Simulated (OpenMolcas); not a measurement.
**Re²⁺ among point charges: CASSCF and CASPT2 levels and susceptibility**

Aim: the splitting of the states of Re²⁺ in the field of 4 point charges, its lowest levels with spin-orbit coupling and its magnetic susceptibility.

The numbers are computed with OpenMolcas 26.06 (state-averaged CASSCF and CASPT2, spin-orbit coupling by RASSI with atomic mean-field integrals), except any that are marked as measured or tabulated.

## 1. Starting point

| Item | Value |
| --- | --- |
| Species | Re²⁺ (rhenium, Z = 75, 73 electrons) |
| Basis | ANO-RCC-VDZP [7s6p4d2f1g], 68 functions |
| Scalar Hamiltonian | DKH2, point nucleus |
| Inactive shells | 1s 2s 2p 3s 3p 3d 4s 4p 4d 4f 5s 5p |
| Active space | 5 electrons in 5 orbitals (5d) |
| Some configurations of this space | 5d⁵ |
| Orbitals | optimised for each spin and parity, averaged over all roots |

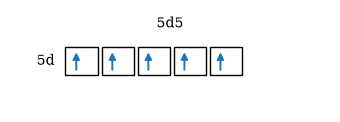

Outer shells as boxes.

The ion sits among 4 point charges of -2 e arranged as a tetrahedron (Td), 2.1 Å from the ion.

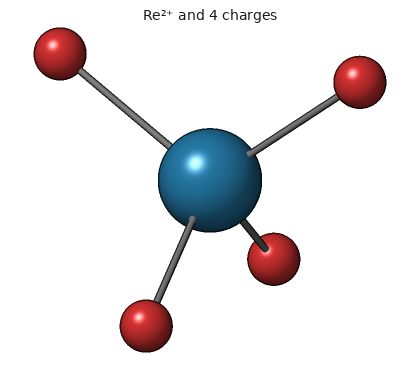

The ion and the point charges (red).

The work runs as a chain of OpenMolcas steps in one folder; each step below is one input file. Labels, J, g values, rates, χT and fits are worked out afterwards by a script from the matrices that RASSI stores.

## 2. One- and two-electron integrals

a.inp

```
&GATEWAY
Coord
1

Re 0.0 0.0 0.0
Basis=ANO-RCC-VDZP
Group=NoSym
NoMove
AngMom=0.0 0.0 0.0
AMFI
XField
4 Angstrom 0
1.212436 1.212436 1.212436 -2.000000
1.212436 -1.212436 -1.212436 -2.000000
-1.212436 1.212436 -1.212436 -2.000000
-1.212436 -1.212436 1.212436 -2.000000
&SEWARD
```

On the command line:

```sh
$ OMP_NUM_THREADS=1 MOLCAS_MEM=1689 MOLCAS_PROJECT=a pymolcas a.inp > a.log
```

What it wrote:

```text
Basis set label: RE.ANO-RCC...7S6P4D2F1G.

      Electronic valence basis set:
      ------------------
      Associated Effective Charge  75.000000 au
      Associated Actual Charge     75.000000 au
      Nuclear Model: Point charge

      Shell  nPrim  nBasis  Cartesian Spherical Contaminant
         s      24       7        X
         p      21       6        X
         d      15       4                 X
         f      11       2                 X
         g       4       1                 X
                  Relativistic Douglas-Kroll-Hess integrals:
                    - DKH order of Hamiltonian: 2
                    - DKH order of Properties : 0
                  Atomic mean-field integrals
```

## 3. Reference wave functions, sextets, 1 root

a.inp

```
&RASSCF
FileOrb=start.orb
Symmetry=1
Spin=6
nActEl=5 0 0
Inactive=34
Ras2=5
CIRoot=1 1 1
SDav=1
CIMx=300
Iter=120 100
PrWF=0.3
OrbListing=Nothing
MaxOrb=0
>>> COPY $Project.JobIph JOB001
```

start.orb holds the contracted functions of the basis, ordered by shell, or the orbitals of the step before.

What it wrote (excerpt; [...] marks lines left out):

```text
[...]
      Number of active orbitals                  5
[...]
      Spin quantum number                      2.5
[...]
      Active orbitals                            5
[...]
      Number of CSFs                             1
      Number of root(s) required                 1
[...]
      Convergence after 11 iterations
[...]
      Natural orbitals and occupation numbers for root  1
      sym 1:   1.000000   1.000000   1.000000   1.000000   1.000000
::    RASSCF root number  1 Total energy: -16679.90211360
```

## 4. Reference wave functions, quartets, 24 roots

a.inp

```
&RASSCF
FileOrb=start.orb
Symmetry=1
Spin=4
nActEl=5 0 0
Inactive=34
Ras2=5
CIRoot=24 24 1
SDav=24
CIMx=300
Iter=120 100
PrWF=0.3
OrbListing=Nothing
MaxOrb=0
>>> COPY $Project.JobIph JOB002
```

What it wrote (excerpt; [...] marks lines left out):

```text
[...]
      Number of active orbitals                  5
[...]
      Spin quantum number                      1.5
[...]
      Active orbitals                            5
[...]
      Number of CSFs                            24
      Number of root(s) required                24
[...]
      Convergence after  9 iterations
[...]
      Natural orbitals and occupation numbers for root  1
      sym 1:   1.360720   0.999405   0.637391   0.529321   1.473163
      Natural orbitals and occupation numbers for root  2
      sym 1:   1.249292   0.421524   0.995572   0.749099   1.584514
      Natural orbitals and occupation numbers for root  3
      sym 1:   0.781410   0.397087   1.616345   0.987796   1.217362
::    RASSCF root number  1 Total energy: -16679.81069804
::    RASSCF root number  2 Total energy: -16679.81069804
::    RASSCF root number  3 Total energy: -16679.81069804
[...]
::    RASSCF root number 21 Total energy: -16679.73981272
::    RASSCF root number 22 Total energy: -16679.73685730
::    RASSCF root number 23 Total energy: -16679.73685730
::    RASSCF root number 24 Total energy: -16679.73685730
```

## 5. CASSCF: doublets, 75 roots

a.inp

```
&RASSCF
FileOrb=start.orb
Symmetry=1
Spin=2
nActEl=5 0 0
Inactive=34
Ras2=5
CIRoot=75 75 1
SDav=75
CIMx=300
Iter=120 100
PrWF=0.3
OrbListing=Nothing
MaxOrb=0
>>> COPY $Project.JobIph JOB003
```

What it wrote (excerpt; [...] marks lines left out):

```text
[...]
      Number of active orbitals                  5
[...]
      Spin quantum number                      0.5
[...]
      Active orbitals                            5
[...]
      Number of CSFs                            75
      Number of root(s) required                75
[...]
      Convergence after  9 iterations
[...]
      Natural orbitals and occupation numbers for root  1
      sym 1:   1.814504   1.797961   0.994393   0.193742   0.199399
      Natural orbitals and occupation numbers for root  2
      sym 1:   1.787146   1.815627   0.219973   0.977210   0.200044
      Natural orbitals and occupation numbers for root  3
      sym 1:   1.819967   0.197126   1.789655   0.203249   0.990004
::    RASSCF root number  1 Total energy: -16679.77338484
::    RASSCF root number  2 Total energy: -16679.77338484
::    RASSCF root number  3 Total energy: -16679.77338484
[...]
::    RASSCF root number 27 Total energy: -16679.72976136
::    RASSCF root number 28 Total energy: -16679.72976136
::    RASSCF root number 29 Total energy: -16679.72976136
::    RASSCF root number 30 Total energy: -16679.72641021
```

## 6. RASSI: spin-orbit coupling between the states

a.inp

```
&RASSI
NrOfJobIphs=3 1 24 75
1
1 2 3 4 5 6 7 8 9 10 11 12 13 14 15 16 17 18 19 20 21 22 23 24
1 2 3 4 5 6 7 8 9 10 11 12 13 14 15 16 17 18 19 20 21 22 23 24 25 26 27
28 29 30 31 32 33 34 35 36 37 38 39 40 41 42 43 44 45 46 47 48 49 50 51
52 53 54 55 56 57 58 59 60 61 62 63 64 65 66 67 68 69 70 71 72 73 74 75
IphNames
JOB001
JOB002
JOB003
EJob
SpinOrbit
DIPRint=1.0
SOCoupling=1000.0
Subsets=2
Property=9
'ANGMOM' 1 'ANGMOM' 2 'ANGMOM' 3 'MLTPL  1' 1 'MLTPL  1' 2 'MLTPL  1' 3
'AMFI' 1 'AMFI' 2 'AMFI' 3
SOProperty=3
'ANGMOM' 1 'ANGMOM' 2 'ANGMOM' 3
```

What it wrote:

```text
SPIN-FREE ENERGIES:
  (Shifted by EMIN (a.u.) =     -16679.9021135959)

 SF State       Relative EMIN(au)   Rel lowest level(eV)    D:o, cm**(-1)      L_eff

     1             0.0000000000        0.0000000000              0.0000         0.0
     2             0.0914155551        2.4875439790          20063.3953         3.4
     3             0.0914155551        2.4875439790          20063.3953         3.4
     4             0.0914155551        2.4875439790          20063.3953         3.4
     5             0.0942594957        2.5649315438          20687.5681         3.7
     6             0.0942594957        2.5649315438          20687.5681         3.7
     7             0.0942594957        2.5649315438          20687.5681         3.7
     8             0.0966269725        2.6293538710          21207.1692         3.9
     9             0.1006889338        2.7398854676          22098.6666         3.8
    10             0.1006889338        2.7398854676          22098.6666         3.8
    11             0.1131017905        3.0776565063          24822.9738         2.0
    12             0.1131017905        3.0776565063          24822.9738         2.0
    13             0.1131017905        3.0776565063          24822.9738         2.0
    14             0.1243342713        3.3833078808          27288.2184         1.9
    15             0.1243342713        3.3833078808          27288.2184         1.9
    16             0.1243342713        3.3833078808          27288.2184         1.9
    17             0.1244694341        3.3869858483          27317.8832         1.9
    18             0.1244694341        3.3869858483          27317.8832         1.9
    26             0.1287287586        3.5028879721          28252.6968         4.9
    27             0.1287287586        3.5028879721          28252.6968         4.9
    28             0.1287287586        3.5028879721          28252.6968         4.9
    29             0.1313877511        3.5752428440          28836.2782         5.0
    30             0.1349897895        3.6732593006          29626.8343         5.5
    31             0.1349897895        3.6732593006          29626.8343         5.5
    32             0.1349897895        3.6732593006          29626.8343         5.5
    33             0.1392312251        3.7886746448          30557.7218         5.2
    34             0.1392312251        3.7886746448          30557.7218         5.2
    35             0.1396410220        3.7998257859          30647.6618         5.5
    36             0.1396410220        3.7998257859          30647.6618         5.5
    37             0.1396410220        3.7998257859          30647.6618         5.5
    38             0.1401493796        3.8136588997          30759.2334         5.7
    39             0.1506497569        4.0993887242          33063.7999         3.6
    40             0.1506497569        4.0993887242          33063.7999         3.6
    41             0.1506497569        4.0993887242          33063.7999         3.6
    42             0.1612197064        4.3870117013          35383.6356         3.7
    43             0.1612197064        4.3870117013          35383.6356         3.7
    19             0.1616837065        4.3996377861          35485.4719         2.8
    20             0.1616837065        4.3996377861          35485.4719         2.8
    21             0.1616837065        4.3996377861          35485.4719         2.8
    22             0.1623008789        4.4164319029          35620.9256         2.9
Eigenvalues of complex Hamiltonian:
   -----------------------------------
  (Shifted by EMIN (a.u.) =     -16679.9021135959)

 SO State       Relative EMIN(au)   Rel lowest level(eV)    D:o, cm**(-1)     J-value

     1            -0.0069509909        0.0000000000              0.0000         2.0
     2            -0.0069509909        0.0000000000              0.0000         2.0
     3            -0.0068944813        0.0015377036             12.4024         1.7
     4            -0.0068944813        0.0015377036             12.4024         2.4
     5            -0.0068944813        0.0015377036             12.4024         2.1
     6            -0.0068944813        0.0015377036             12.4024         1.6
     7             0.0732669392        2.1828410800          17605.8006         2.4
     8             0.0732669392        2.1828410805          17605.8006         1.9
     9             0.0732669392        2.1828410800          17605.8006         2.4
    10             0.0732669392        2.1828410805          17605.8006         1.9
    11             0.0781689315        2.3162310864          18681.6636         2.6
    12             0.0781689315        2.3162310864          18681.6636         2.6
    13             0.0838413054        2.4705842424          19926.6058         2.6
    14             0.0838413054        2.4705842422          19926.6058         2.7
    15             0.0838413054        2.4705842422          19926.6058         2.7
    16             0.0838413054        2.4705842424          19926.6058         2.6
    17             0.0841614690        2.4792963371          19996.8735         2.6
    18             0.0841614690        2.4792963371          19996.8735         2.6
    19             0.0848489364        2.4980032782          20147.7552         2.1
    20             0.0848489364        2.4980032782          20147.7552         2.1
    21             0.0867726480        2.5503501374          20569.9611         3.6
    22             0.0867726480        2.5503501374          20569.9611         3.6
    23             0.0868232377        2.5517267546          20581.0643         4.0
    24             0.0868232377        2.5517267545          20581.0643         3.4
    25             0.0868232377        2.5517267546          20581.0643         4.0
    26             0.0868232377        2.5517267545          20581.0643         3.4
    27             0.0894310249        2.6226882577          21153.4074         3.0
    28             0.0894310249        2.6226882579          21153.4074         3.3
    29             0.0894310249        2.6226882579          21153.4074         3.3
    30             0.0894310249        2.6226882577          21153.4074         3.0
    31             0.0897442252        2.6312108734          21222.1469         3.4
    32             0.0897442252        2.6312108732          21222.1469         3.9
    33             0.0897442252        2.6312108732          21222.1469         3.9
    34             0.0897442252        2.6312108734          21222.1469         3.4
    35             0.0926557627        2.7104378446          21861.1555         3.4
    36             0.0926557627        2.7104378446          21861.1555         3.4
    37             0.0934533562        2.7321414688          22036.2071         3.7
    38             0.0934533562        2.7321414688          22036.2071         3.7
    39             0.0948835980        2.7710603316          22350.1089         3.7
    40             0.0948835980        2.7710603318          22350.1089         3.5
    41             0.0948835980        2.7710603316          22350.1089         3.7
Weights of the five most important spin-orbit-free states for each spin-orbit state.

 SO State  Total energy (au)           Spin-free states, spin, and weights
 -------------------------------------------------------------------------------------------------------
    1        -0.006951       1 2.5  0.9372   14 1.5  0.0126   16 1.5  0.0126   15 1.5  0.0126    2 1.5  0.0069
    2        -0.006951       1 2.5  0.9372   14 1.5  0.0126   16 1.5  0.0126   15 1.5  0.0126    2 1.5  0.0069
    3        -0.006894       1 2.5  0.9382   16 1.5  0.0133   14 1.5  0.0131   15 1.5  0.0111    4 1.5  0.0090
    4        -0.006894       1 2.5  0.9382   14 1.5  0.0137   16 1.5  0.0135   15 1.5  0.0103    3 1.5  0.0083
    5        -0.006894       1 2.5  0.9382   15 1.5  0.0150   16 1.5  0.0129   14 1.5  0.0096    3 1.5  0.0078
    6        -0.006894       1 2.5  0.9382   14 1.5  0.0136   15 1.5  0.0136   16 1.5  0.0103    4 1.5  0.0080
    7         0.073267       4 1.5  0.1616    2 1.5  0.1377    3 1.5  0.1223   12 1.5  0.0498    7 1.5  0.0431
    8         0.073267       3 1.5  0.1587    2 1.5  0.1434    4 1.5  0.1195   13 1.5  0.0443    6 1.5  0.0408
    9         0.073267       4 1.5  0.1616    2 1.5  0.1377    3 1.5  0.1223   12 1.5  0.0498    7 1.5  0.0431
   10         0.073267       3 1.5  0.1587    2 1.5  0.1434    4 1.5  0.1195   13 1.5  0.0443    6 1.5  0.0408
   11         0.078169       3 1.5  0.1185    4 1.5  0.1185    2 1.5  0.1185    7 1.5  0.0544    6 1.5  0.0544
   12         0.078169       3 1.5  0.1185    4 1.5  0.1185    2 1.5  0.1185    7 1.5  0.0544    6 1.5  0.0544
```

These steps took 30 s in all on 1 thread of Arm Neoverse V1, shared host.

Spin-free states, with their symmetry labels:

```tsv
state	degeneracy	E (cm-1)	free-ion L (%)
6A1	1	0	S (100)
4T1	3	20063	G (76)
4T2	3	20688	G (98)
4A1	1	21207	G (100)
4E	2	22099	G (98)
4T2	3	24823	D (95)
4T1	3	27288	P (77)
4E	2	27318	D (98)
2T2	3	28253	I (59)
2A2	1	28836	I (74)
2T1	3	29627	I (84)
2E	2	30558	I (78)
2T2	3	30648	I (92)
2A1	1	30759	I (99)
2T2	3	33064	D (44)
2E	2	35384	D (47)
4T1	3	35485	F (99)
4A2	1	35621	F (100)
2A2	1	36125	F (74)
4T2	3	36270	F (93)
2T1	3	36284	F (58)
2T2	3	36426	G (55)
2A1	1	37145	G (92)
2T1	3	37827	H (69)
```

With spin-orbit coupling:

```json
{"E (cm-1)": "0.0", "Degeneracy": "2", "Label": "Γ7", "2S+1": "6", "g": "3.29 3.29 3.29"}
{"E (cm-1)": "12.4", "Degeneracy": "4", "Label": "Γ8", "2S+1": "6", "g": ""}
{"E (cm-1)": "17606", "Degeneracy": "4", "Label": "", "2S+1": "4", "g": ""}
{"E (cm-1)": "18682", "Degeneracy": "2", "Label": "Γ7", "2S+1": "4", "g": "0.61 0.61 0.61"}
{"E (cm-1)": "19927", "Degeneracy": "4", "Label": "", "2S+1": "4", "g": ""}
{"E (cm-1)": "19997", "Degeneracy": "2", "Label": "Γ6", "2S+1": "4", "g": "0.03 0.03 0.03"}
{"E (cm-1)": "20148", "Degeneracy": "2", "Label": "", "2S+1": "4", "g": "1.17 1.17 1.17"}
{"E (cm-1)": "20570", "Degeneracy": "2", "Label": "Γ6", "2S+1": "4", "g": "0.40 0.40 0.40"}
{"E (cm-1)": "20581", "Degeneracy": "4", "Label": "Γ8", "2S+1": "4", "g": ""}
{"E (cm-1)": "21153", "Degeneracy": "4", "Label": "Γ8", "2S+1": "4", "g": ""}
{"E (cm-1)": "21222", "Degeneracy": "4", "Label": "Γ8", "2S+1": "4", "g": ""}
{"E (cm-1)": "21861", "Degeneracy": "2", "Label": "Γ7", "2S+1": "4", "g": "1.07 1.07 1.07"}
{"E (cm-1)": "22036", "Degeneracy": "2", "Label": "Γ6", "2S+1": "4", "g": "2.16 2.16 2.16"}
{"E (cm-1)": "22350", "Degeneracy": "4", "Label": "Γ8", "2S+1": "4", "g": ""}
{"E (cm-1)": "23476", "Degeneracy": "2", "Label": "Γ7", "2S+1": "4", "g": "0.86 0.86 0.86"}
{"E (cm-1)": "23550", "Degeneracy": "4", "Label": "Γ8", "2S+1": "4", "g": ""}
{"E (cm-1)": "24011", "Degeneracy": "4", "Label": "", "2S+1": "4", "g": ""}
{"E (cm-1)": "24442", "Degeneracy": "2", "Label": "Γ7", "2S+1": "4", "g": "3.16 3.16 3.16"}
{"E (cm-1)": "25175", "Degeneracy": "2", "Label": "Γ6", "2S+1": "4", "g": "0.64 0.64 0.64"}
{"E (cm-1)": "26308", "Degeneracy": "4", "Label": "Γ8", "2S+1": "4", "g": ""}
{"E (cm-1)": "27836", "Degeneracy": "2", "Label": "Γ6", "2S+1": "4", "g": "2.29 2.29 2.29"}
{"E (cm-1)": "28116", "Degeneracy": "4", "Label": "", "2S+1": "2", "g": ""}
{"E (cm-1)": "28803", "Degeneracy": "2", "Label": "Γ7", "2S+1": "2", "g": "1.56 1.56 1.56"}
{"E (cm-1)": "29162", "Degeneracy": "4", "Label": "", "2S+1": "4", "g": ""}
```

The table of states holds 24 of 43 computed; the rest, higher up, is left out. Principal g values are given for doublets only; a zero marks a field direction without first-order Zeeman splitting.

Powder χT (cm³ K/mol): 1.74 at 2 K, 2.78 at 5 K, 3.69 at 10 K, 4.11 at 20 K, 4.24 at 50 K, 4.26 at 100 K, 4.26 at 150 K, 4.26 at 200 K, 4.26 at 250 K, 4.26 at 300 K.

A ligand-field fit to the states below 45000 cm-1 gives 10Dq = -3349 cm-1, B = 667 cm-1 and C = 2990 cm-1 (C/B = 4.49), with a deviation of 440 cm-1.

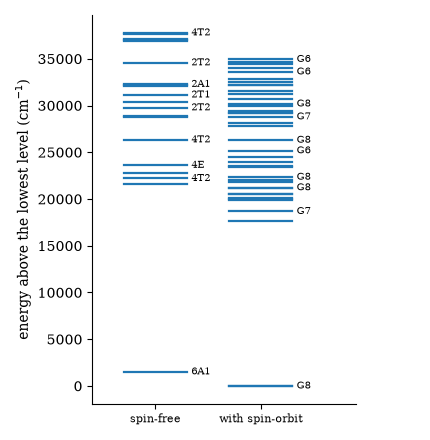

The states in the field without (left) and with (right) spin-orbit coupling.

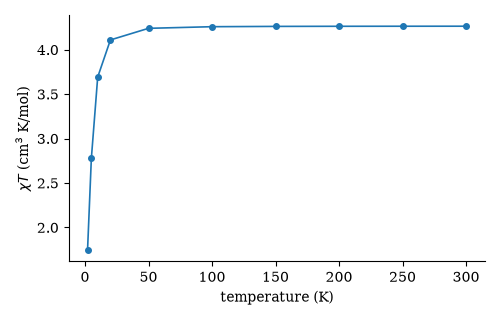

χT against temperature.

Orbitals of the lowest block (energies include the constant potential of the surroundings):

```tsv
shell	space	energy (hartree)	mean occupation	⟨r²⟩ (bohr²)
1s	inactive	-2641.5785	2.000	0.000416
2s	inactive	-462.4805	2.000	0.00679
2p	inactive	-405.1287	6.000	0.00563
3s	inactive	-108.3898	2.000	0.0443
3p	inactive	-91.0627	6.000	0.0450
3d	inactive	-70.5589	10.000	0.0377
4s	inactive	-22.7871	2.000	0.220
4p	inactive	-16.9693	6.000	0.248
4d	inactive	-9.3610	10.000	0.290
4f	inactive	-0.8886	14.000	0.405
5s	inactive	-2.3636	2.000	1.24
5p	inactive	-0.7822	6.000	1.66
5d	RAS2		5.000	4.24
```

(Part 1 of 2 ends here.)
